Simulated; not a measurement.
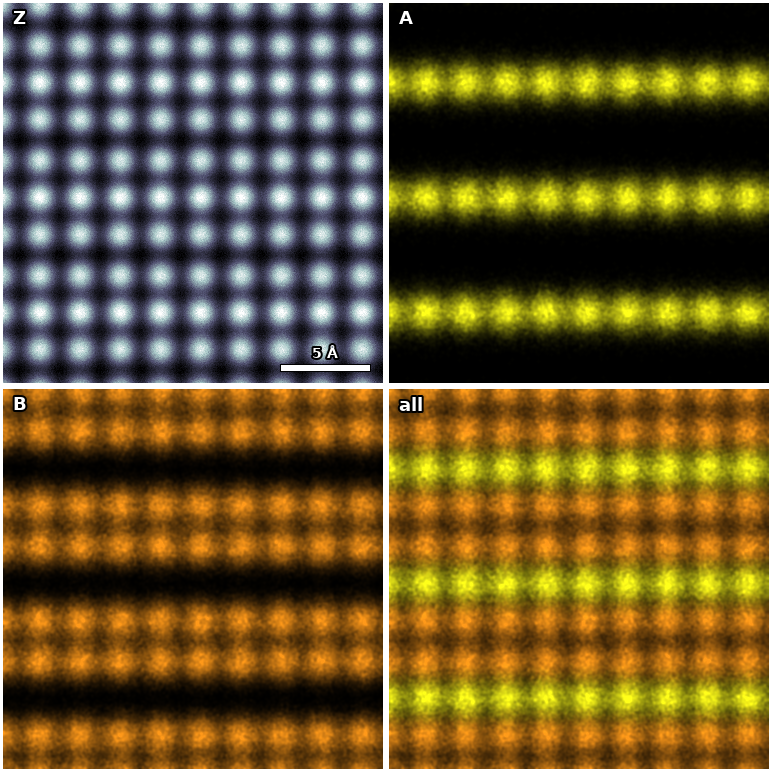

Nb2Ru (Fmmm, No. 69) along [100]. Panel Z: Simulation: incoherent imaging, intensity Z^1.7 per atom, probe width 1.30 Å, thin sample. The display is stretched by a gamma of 0.8; percentages refer to the linear signal. Shot noise was added. The other panels are simulated element maps (the number of atoms of one element along the beam, blurred by 1.7 Å, with counting noise; each on its own scale, no channelling); the last overlays them. Structure: the input geometry of a calculation.

```
Nb Ru
1.0
     3.21367    0.00000    0.00000
     0.00000    4.58995    0.00000
     0.00000    0.00000   13.10715
Nb Ru
8 4
Direct
  0.00000 0.00000 0.33925
  0.50000 0.00000 0.16075
  0.00000 0.50000 0.83925
  0.50000 0.50000 0.66075
  0.50000 0.00000 0.83925
  0.00000 0.00000 0.66075
  0.50000 0.50000 0.33925
  0.00000 0.50000 0.16075
  0.00000 0.00000 0.00000
  0.00000 0.50000 0.50000
  0.50000 0.00000 0.50000
  0.50000 0.50000 0.00000
```

> Which element does each lettered map show?

A: Ru, B: Nb. The projected cell (2.29 × 6.55 Å, 90°) holds 3 columns: 2 of Nb and 1 of Ru. No column is shared by two of the mapped elements.

Run time: the PBEsol cell relaxation behind this (3 atoms in its input) was stopped at its time limit after 2.6 min of wall time on one thread (processor not recorded). The program was a development build.
